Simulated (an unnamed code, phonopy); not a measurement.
## KF (Carobbiite): free energy at 300 K against volume, fitted and tested on a withheld row

System: KF (Carobbiite), 1 K and 1 F in the cell, space group Fm-3m. From the study “Quasi-harmonic thermodynamics of KF (Carobbiite, Fm-3m)”.

Method: DFT PBE+D3(BJ), scalar-relativistic, plane waves, PAW (unnamed code). Settings shared by all rows: 8×8×8 k-mesh, fixed occupations.

Computed values, one withheld:

| volume (Å³/atom) | free energy at 300 K (meV/atom) |
| --- | --- |
| 19.113 | ? |
| 19.401 | 6.52 |
| 19.629 | 5.94 |
| 20.159 | 6.33 |
| 20.703 | 8.89 |
| 21.263 | 13.41 |
| 21.837 | 19.69 |

Q: What free energy at 300 K should the row at volume = 19.113 Å³/atom hold? Fit a suitable law to the other rows.

**Law.** Energy against volume follows the Birch–Murnaghan form, which is a polynomial in the Eulerian strain: third order, a cubic in t = (V/20.159)^(−2/3) − 1. In symbols, E = c0 + c1 t + c2 t² + c3 t³, with free energy at 300 K in meV/atom.

**Fit.** Least squares on 6 rows gives c0 = 6.3296, c1 = -85.0178, c2 = 3484.52 and c3 = 3162.21.

| volume (Å³/atom) | t | computed | fit | computed − fit |
| --- | --- | --- | --- | --- |
| 19.401 | 0.02588 | 6.52 | 6.518 | 0.002 |
| 19.629 | 0.017921 | 5.94 | 5.943 | -0.003 |
| 20.159 | 0 | 6.33 | 6.330 | 0.000 |
| 20.703 | -0.017595 | 8.89 | 8.887 | 0.003 |
| 21.263 | -0.034921 | 13.41 | 13.413 | -0.003 |
| 21.837 | -0.051908 | 19.69 | 19.689 | 0.001 |

The slope vanishes at t = 0.012, so the minimum lies at V = 20.159 × (1 + t)^(−3/2) = 19.8 Å³/atom. There B = V d²E/dV² = (4/9)(1 + t)² (d²E/dt²) / V = 26.5 GPa.

**Prediction.** At volume = 19.113 Å³/atom, t = 0.03616, so the law predicts 7.961 meV/atom. The computed value is 7.95 meV/atom, 0.011 below the prediction. The row lies beyond the fitted rows, so this is an extrapolation. The miss is 4.6 times the rms residual of the fit, 0.002.

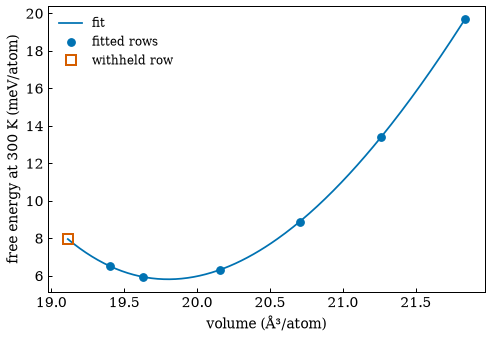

The rows, the fitted law and the withheld row.

Measured cost of this study's runs, whether or not they are used above (unnamed code, PBE+D3(BJ), KF, 2 atoms, k-mesh 8×8×8), all on 4 threads of Arm Neoverse N1, shared host:

| run | cutoff | q-mesh | wall time |
| --- | --- | --- | --- |
| cell relaxation | 420 eV | – | 3.8 s |
| DFPT phonons and thermal expansion | 487.2 eV | 4×4×4 | 19 min |

[Hosts, paths, dates, database ids (printed as entryN), source tags and the programs' standing remarks are cut or masked in the printed files.]

[A step with changed settings may run another functional than the one named; its input shows which.]
